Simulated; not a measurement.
**RuTe₂: single-point calculation**

The run: single-point calculation of RuTe₂ (6 atoms in the cell). Method and program: DFT, PBEsol, plane waves, PAW, no spin polarisation.

The structure derives from a Materials Project entry. The geometry comes from this level: r2SCAN. It belongs to a series of runs on one base structure; here: scf.mixing.ndim = 1. Figures and captions count atoms from 1; the log counts them from 0 in places.

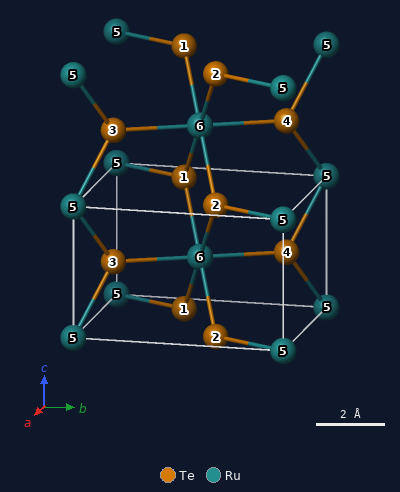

**Figure 1.** The input geometry (ball-and-stick view of the cell of the calculation, repeated 1 × 1 × 2, seen slightly off an axis; atoms are numbered from 1 in the order of the input). Near neighbours in the crystal (not all of them lie inside the picture): Te has 3 Ru at 2.64 to 2.65 Å and 1 Te at 2.90 Å; Ru has 6 Te at 2.64 to 2.65 Å.

Input file:
```yaml
crystal:
  lattice:
    - [5.3324217359, 0.0, 0.0]
    - [0.0, 6.4405402383, 0.0]
    - [0.0, 0.0, 4.0398070714]
  atoms:
    - { symbol: Te, position: [0.2196091441, 0.3671280619, 0.0] }
    - { symbol: Te, position: [0.7803908559, 0.6328719381, 0.0] }
    - { symbol: Te, position: [0.7196091441, 0.1328719381, 0.5] }
    - { symbol: Te, position: [0.2803908559, 0.8671280619, 0.5] }
    - { symbol: Ru, position: [0.0, 0.0, 0.0] }
    - { symbol: Ru, position: [0.5, 0.5, 0.5] }
kpoints:
  mp_grid: { grid: [4, 4, 4] }
hamiltonian:
  xc: pbesol
scf:
  occupations: { method: fixed }
  n_extra_bands: 5
  mixing: { ndim: 1 }
  max_iter: 94
output:
  forces: true
  stress: true
  eigenvalues: true
```

Run on 4 threads of Arm Neoverse N1, 60 GiB of memory available, shared host.

Run as:
```bash
dft run input.yaml --threads 4 --pin off --max-ram 4608MiB --backend cpu --events-out ev --progress --plain --runs-dir out
```

Log:
```
scf.n_extra_bands = 5 over 48 filled bands (N_el = 96.0): the run solves 53 bands
Engine: dft, aarch64-unknown-linux-gnu
Pseudopotentials: kind: paw
Pseudopotential: Te, paw, valence charge 16, recommended cutoff 420 eV (normal), Te.paw
Pseudopotential: Ru, paw, valence charge 16, recommended cutoff 420 eV (normal), Ru.paw
Functional definition: PBEsol
  exchange = pbesol_x
  correlation = pbesol_c
Crystal: 6 atoms, lattice volume = 138.742 Å³
Basis set: ecut = 420 eV, 2685 PW (Γ), exchange–correlation on 72×90×60 points (8 copies of the dense FFT grid, shifted against one another)
Bands: 53, of which v1, the nominal top of the filled ones, is band 48 counted from 1 (47 counted from 0)
Symmetry: 8 space group operations
Space group: Pnnm (ITA 58), of the structure as read, at distance tolerance 5.2e-5 Å
k-points: 27 of 64
Non-local potential: Te, projectors of the file, l = 0: 2, l = 1: 2, l = 2: 2, l = 3: 2
Non-local potential: Ru, projectors of the file, l = 0: 3, l = 1: 2, l = 2: 2, l = 3: 1
PAW form: soft (Blöchl's): semilocal exchange-correlation on the pseudo side does not see the compensation charge
PAW frozen core: Te, regenerated for the run's functional, and the local potential with it (the file was generated under x = pbe(κ = 0.804, μ = 0.2195149727645171), c = pbe(β = 0.06672455060314922))
PAW frozen core: Ru, regenerated for the run's functional, and the local potential with it (the file was generated under x = pbe(κ = 0.804, μ = 0.2195149727645171), c = pbe(β = 0.06672455060314922))
PAW one-centre angular grid: Te, 590 points (default); XC on 64 Gauss nodes
PAW one-centre angular grid: Ru, 590 points (default); XC on 64 Gauss nodes
Initial density: superposition of atomic densities (neutral atoms: chi_scale 0, normalization atom), corrected by the library's trained network
Initial wavefunctions: pseudopotential atomic-orbital guess
Functional: x = pbesol(κ = 0.804, μ = 0.12345679012345678), c = pbesol(β = 0.046)
SCF iter   1: F=—  HF=-39241.112368 eV  |F-HF|=—  |Δ(HF+E_count)|=         —  Δρ=7.54e-3  dr2=8.42e-2  ethr=1.77e-3  ⟨swp⟩=5.0  Hψ=4562  notcnv=0  defer=73
preconditioner: auto → Resta (q_TF=auto, 2.566 Å⁻¹)  ε∞=10.4  [insulator: Δε(μ)=0.469 eV  Ē_g=6.492 eV  n_scr=42 (ndim 1)  ℏωp=19.9 eV  f_vac=0.008  ε∞_Penn≈10.4]
SCF iter   2: F=—  HF=-39241.099452 eV  |F-HF|=—  |Δ(HF+E_count)|=   1.29e-2  Δρ=3.10e-3  dr2=1.49e-2  ethr=8.77e-5  ⟨swp⟩=2.4  Hψ=2291  notcnv=0  defer=80
SCF iter   3: F=—  HF=-39241.097822 eV  |F-HF|=—  |Δ(HF+E_count)|=   1.63e-3  Δρ=1.57e-3  dr2=2.96e-3  ethr=1.56e-5  ⟨swp⟩=2.1  Hψ=1915  notcnv=0  defer=80
SCF iter   4: F=—  HF=-39241.097543 eV  |F-HF|=—  |Δ(HF+E_count)|=   2.79e-4  Δρ=7.98e-4  dr2=8.41e-4  ethr=3.08e-6  ⟨swp⟩=2.0  Hψ=2443  notcnv=0  defer=81
SCF iter   5: F=—  HF=-39241.097516 eV  |F-HF|=—  |Δ(HF+E_count)|=   2.67e-5  Δρ=4.48e-4  dr2=2.48e-4  ethr=8.76e-7  ⟨swp⟩=2.1  Hψ=2128  notcnv=0  defer=77
SCF iter   6: F=—  HF=-39241.097512 eV  |F-HF|=—  |Δ(HF+E_count)|=   4.14e-6  Δρ=2.67e-4  dr2=9.99e-5  ethr=2.58e-7  ⟨swp⟩=2.0  Hψ=1844  notcnv=0  defer=47
SCF iter   7: F=—  HF=-39241.097527 eV  |F-HF|=—  |Δ(HF+E_count)|=   1.47e-5  Δρ=1.65e-4  dr2=4.13e-5  ethr=1.04e-7  ⟨swp⟩=1.3  Hψ=1420  notcnv=0  defer=33
SCF iter   8: F=—  HF=-39241.097529 eV  |F-HF|=—  |Δ(HF+E_count)|=   1.64e-6  Δρ=1.07e-4  dr2=1.87e-5  ethr=4.30e-8  ⟨swp⟩=1.0  Hψ=1404  notcnv=0  defer=34
SCF iter   9: F=—  HF=-39241.097530 eV  |F-HF|=—  |Δ(HF+E_count)|=   1.12e-6  Δρ=6.98e-5  dr2=8.69e-6  ethr=1.95e-8  ⟨swp⟩=1.0  Hψ=1404  notcnv=0  defer=34
SCF iter  10: F=—  HF=-39241.097530 eV  |F-HF|=—  |Δ(HF+E_count)|=   5.92e-7  Δρ=4.71e-5  dr2=4.14e-6  ethr=9.05e-9  ⟨swp⟩=1.0  Hψ=1404  notcnv=0  defer=35
SCF iter  11: F=—  HF=-39241.097531 eV  |F-HF|=—  |Δ(HF+E_count)|=   3.40e-7  Δρ=3.20e-5  dr2=2.02e-6  ethr=4.31e-9  ⟨swp⟩=1.0  Hψ=1405  notcnv=0  defer=34
SCF iter  12: F=—  HF=-39241.097531 eV  |F-HF|=—  |Δ(HF+E_count)|=   1.81e-7  Δρ=2.22e-5  dr2=9.96e-7  ethr=2.10e-9  ⟨swp⟩=1.0  Hψ=1404  notcnv=0  defer=35
SCF iter  13: F=—  HF=-39241.097531 eV  |F-HF|=—  |Δ(HF+E_count)|=   1.00e-7  Δρ=1.55e-5  dr2=5.02e-7  ethr=1.04e-9  ⟨swp⟩=1.0  Hψ=1404  notcnv=0  defer=34
SCF iter  14: F=—  HF=-39241.097531 eV  |F-HF|=—  |Δ(HF+E_count)|=   5.36e-8  Δρ=1.09e-5  dr2=2.55e-7  ethr=5.23e-10  ⟨swp⟩=1.0  Hψ=1404  notcnv=0  defer=35
SCF iter  15: F=—  HF=-39241.097531 eV  |F-HF|=—  |Δ(HF+E_count)|=   2.92e-8  Δρ=7.74e-6  dr2=1.31e-7  ethr=2.65e-10  ⟨swp⟩=1.0  Hψ=1404  notcnv=0  defer=34
iter 16 did not close the SCF: its close was put off for the readings that it lacked (scf_convergence_deferred on its scf_iter line)
SCF iter  16: F=-39241.097531 eV  HF=-39241.097531 eV  |F-HF|=1.02e-8  |Δ(HF+E_count)|=   1.57e-8  Δρ=5.54e-6  dr2=6.80e-8  ethr=1.37e-10  ⟨swp⟩=1.0  Hψ=1404  notcnv=0  defer=34
iter 17 did not close the SCF: its close was put off for the readings that it lacked (scf_convergence_deferred on its scf_iter line)
SCF iter  17: F=-39241.097531 eV  HF=-39241.097531 eV  |F-HF|=5.75e-9  |Δ(HF+E_count)|=   8.48e-9  Δρ=3.97e-6  dr2=3.57e-8  ethr=7.08e-11  ⟨swp⟩=1.0  Hψ=1404  notcnv=0  defer=34
iter 18 did not close the SCF: its close was put off for the readings that it lacked (scf_convergence_deferred on its scf_iter line)
SCF iter  18: F=-39241.097531 eV  HF=-39241.097531 eV  |F-HF|=3.23e-9  |Δ(HF+E_count)|=   4.66e-9  Δρ=2.87e-6  dr2=1.88e-8  ethr=3.71e-11  ⟨swp⟩=1.0  Hψ=1404  notcnv=0  defer=34
iter 19 did not close the SCF: its close was put off for the readings that it lacked (scf_convergence_deferred on its scf_iter line)
SCF iter  19: F=-39241.097531 eV  HF=-39241.097531 eV  |F-HF|=1.79e-9  |Δ(HF+E_count)|=   2.52e-9  Δρ=2.08e-6  dr2=9.97e-9  ethr=1.96e-11  ⟨swp⟩=1.0  Hψ=1404  notcnv=0  defer=34
SCF iter  20: F=-39241.097531 eV  HF=-39241.097531 eV  |F-HF|=9.90e-10  |Δ(HF+E_count)|=   1.37e-9  Δρ=1.51e-6  dr2=5.31e-9  ethr=1.04e-11  ⟨swp⟩=8.5  Hψ=4904  notcnv=0
SCF 1 converged in 20 iterations: F = -39241.097531 eV  dr2 = 5.31e-9
  greatest PAW one-centre occupation: 0.999 electrons in one spin orbital (limit 2), on the Ru atom at site 5 (counted from 0), in its partial waves of l = 0
```

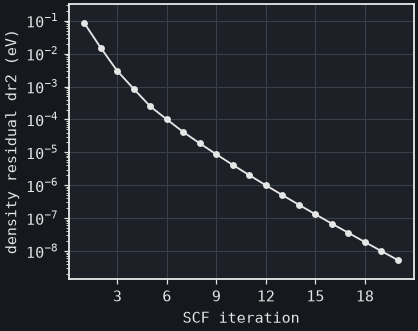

**Figure 2.** Convergence of the self-consistent field: density residual dr2 against the SCF iteration. The residual falls at every step.

```
SCF converged after 20 iterations
Free energy (F): -39241.097531 eV
Harris-Foulkes:  -39241.097531 eV  (|F-HF|=9.90e-10)
Internal energy: -39241.097531 eV  (E = F + TS)
E sigma→0 (E₀):  -39241.097531 eV
Fermi energy:    13.622830 eV
--- Per-component energies (eV) ---
  E_band       = -1161.698566
  E_kinetic    = 1759.796074
  E_local      = -7836.286323  (includes V_loc(G=0)·N_el)
  E_nonlocal   = -536.376505
  E_hartree    = 4161.275376
  E_xc         = -874.484265
  E_vxc        = -897.123810  (∫ρ·V_xc dr)
  E_paw        = -25143.514368  (= ΣΔE_a)
  E_vpaw       = -1974.262034  (= ΣTr[D̂ρ^β])
  E_aug_tail   = -0.001085  (compensation charges beyond the density's cutoff)
  E_ewald      = -10773.512286
  E_core_change = 2.005853  (= ΣΔE_core)
  E_smearing   = -0.000000  (= −TS)
  E_closure    = 0.000000  (closes the sum)
  Σ components = -39241.097531   (vs F -39241.097531, Δ=0.00e0)
--- Forces (eV/Å), atoms counted from 1 ---
  atom   1  Te     0.16071888    -0.04977851     0.00000000
  atom   2  Te    -0.16071888     0.04977851     0.00000000
  atom   3  Te     0.16071888     0.04977851     0.00000000
  atom   4  Te    -0.16071888    -0.04977851     0.00000000
  atom   5  Ru     0.00000000    -0.00000000     0.00000000
  atom   6  Ru     0.00000000     0.00000000     0.00000000
  max |Σ_I F_I| component: 2.78e-17 eV/Å
--- Stress (GPa, compression-positive) ---
       -3.381390      -0.000000       0.000000
       -0.000000      -3.253671      -0.000000
        0.000000      -0.000000      -2.971049
  P = ⅓ Tr σ = -3.2020 GPa (-32.020 kbar)
--- Band table (eV; the first three rows and the last of 27) ---
  k-point 0: bands = ["-58.4659", "-58.4658", "-28.6035", "-28.6009", "-28.5254", "-28.5221", "-28.5077", "-28.5070", "-23.7052", "-23.7015", "-23.6418", "-23.6367", "-23.6220", "-23.6218", "-23.6177", "-23.6149", "-23.6118", "-23.6099", "-23.5971", "-23.5928", "-23.5301", "-23.5274", "-23.5260", "-23.5223", "-23.5141", "-23.5129", "-23.5103", "-23.5099", "-0.1922", "1.6536", "2.7441", "3.2867", "7.2295", "8.1954", "8.7549", "9.7909", "9.8585", "9.9627", "10.4214", "10.5413", "11.1859", "11.8578", "11.9790", "12.1576", "12.2126", "12.3759", "12.9035", "13.1319", "14.6417", "14.7211", "16.0877", "16.9321", "17.3339"]
  k-point 1: bands = ["-58.4658", "-58.4658", "-28.6030", "-28.6011", "-28.5265", "-28.5242", "-28.5080", "-28.5075", "-23.7031", "-23.7008", "-23.6417", "-23.6379", "-23.6242", "-23.6182", "-23.6176", "-23.6154", "-23.6149", "-23.6116", "-23.5950", "-23.5921", "-23.5278", "-23.5250", "-23.5230", "-23.5206", "-23.5195", "-23.5188", "-23.5096", "-23.5092", "0.2298", "1.6680", "2.8438", "3.2150", "7.8204", "8.2838", "8.9486", "9.0448", "9.1984", "9.7930", "10.0979", "10.6557", "10.7700", "11.4512", "11.8366", "11.8692", "12.0670", "12.2290", "13.1531", "13.2847", "14.8643", "15.0335", "15.0418", "16.1464", "16.2397"]
  k-point 2: bands = ["-58.4657", "-58.4657", "-28.6019", "-28.6019", "-28.5269", "-28.5269", "-28.5082", "-28.5082", "-23.7005", "-23.7005", "-23.6403", "-23.6403", "-23.6219", "-23.6219", "-23.6163", "-23.6163", "-23.6144", "-23.6144", "-23.5923", "-23.5923", "-23.5251", "-23.5251", "-23.5245", "-23.5245", "-23.5179", "-23.5179", "-23.5095", "-23.5095", "1.1660", "1.1660", "3.0416", "3.0416", "8.2943", "8.2943", "9.1631", "9.1631", "9.1947", "9.1947", "9.6126", "9.6126", "10.8981", "10.8981", "12.1642", "12.1642", "12.4157", "12.4157", "12.4954", "12.4954", "14.8765", "14.8765", "15.2730", "15.2730", "15.5349"]
  k-point 26: bands = ["-58.4657", "-58.4657", "-28.6019", "-28.6019", "-28.5269", "-28.5269", "-28.5082", "-28.5082", "-23.7006", "-23.7006", "-23.6435", "-23.6435", "-23.6177", "-23.6177", "-23.6150", "-23.6150", "-23.6150", "-23.6150", "-23.5951", "-23.5951", "-23.5271", "-23.5271", "-23.5206", "-23.5206", "-23.5161", "-23.5161", "-23.5120", "-23.5120", "1.5838", "1.5838", "2.5446", "2.5446", "7.7892", "7.7892", "7.8059", "7.8059", "9.9829", "9.9829", "10.6240", "10.6240", "11.6945", "11.6945", "11.7254", "11.7254", "12.5401", "12.5401", "12.7865", "12.7865", "14.7406", "14.7406", "15.6893", "15.6893", "16.1435"]
```

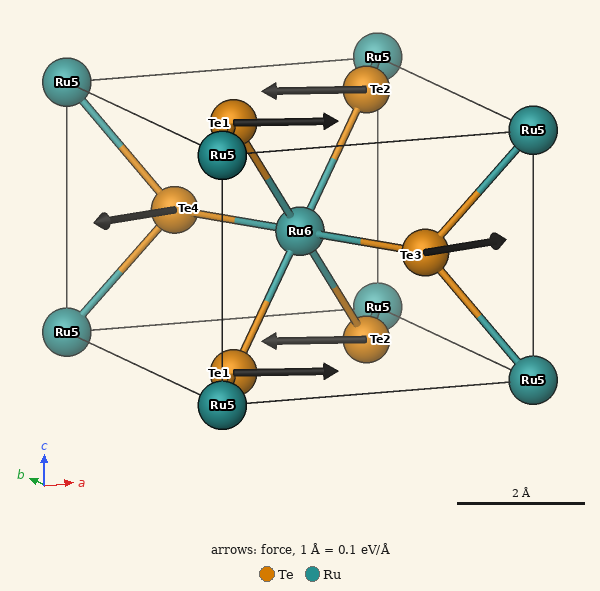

**Figure 3.** Forces on the atoms as black arrows (ball-and-stick view of the cell of the calculation, seen slightly off an axis; atoms are numbered from 1 in the order of the input). The largest act on all 4 Te atoms (0.17 eV/Å). The geometry is not a stationary point of this energy.

Key numbers:

| quantity | value |
| --- | --- |
| outcome | converged |
| space group (tolerance 0.01 Å) | Pnnm (58) |
| electrons treated | 96 |
| free energy | −39241.0975 eV |
| Fermi energy | 13.623 eV |
| gap on the k-point mesh | 0.39 eV |
| pressure | −3.20 GPa |
| largest force (length of the vector) | 0.168 eV/Å |
| wall time | 10 s (CPU time 39 s) |
| peak memory | 0.56 GiB |

Remarks:

Settings chosen away from the usual ones: scf.mixing.ndim = 1.
